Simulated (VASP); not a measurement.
# CrSBr: crystal structure

CrSBr (space group Pmmn, No. 59), with a = 3.530 Å, b = 4.742 Å and c = 7.960 Å. The picture shows the structure after relaxing cell and atoms with r²SCAN with rVV10 dispersion in VASP.

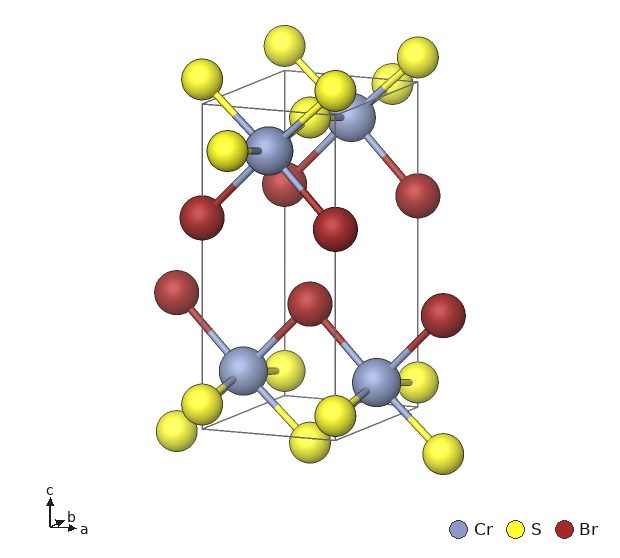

The frame is the conventional cell. Atoms beyond the cell are drawn where they complete the neighbours of those inside.

Around each Cr lie four S and two Br, at the corners of a distorted octahedron, 2.39–2.51 Å away. Each S is bound to four Cr. Each Br is bound to two Cr. The bonds drawn link the atoms into layers; none run from one layer to the next.

The conventional cell holds 2 formula units in 133.3 Å³, which makes a density of 4.09 g/cm³.

Run time: 31 min on 8 MPI ranks of Intel Xeon 6975P-C (Granite Rapids), shared host (VASP, cell relaxation, r2SCAN+rVV10, spin-polarised, CrSBr, 6 atoms, k-mesh 6×5×3, cutoff 520 eV).
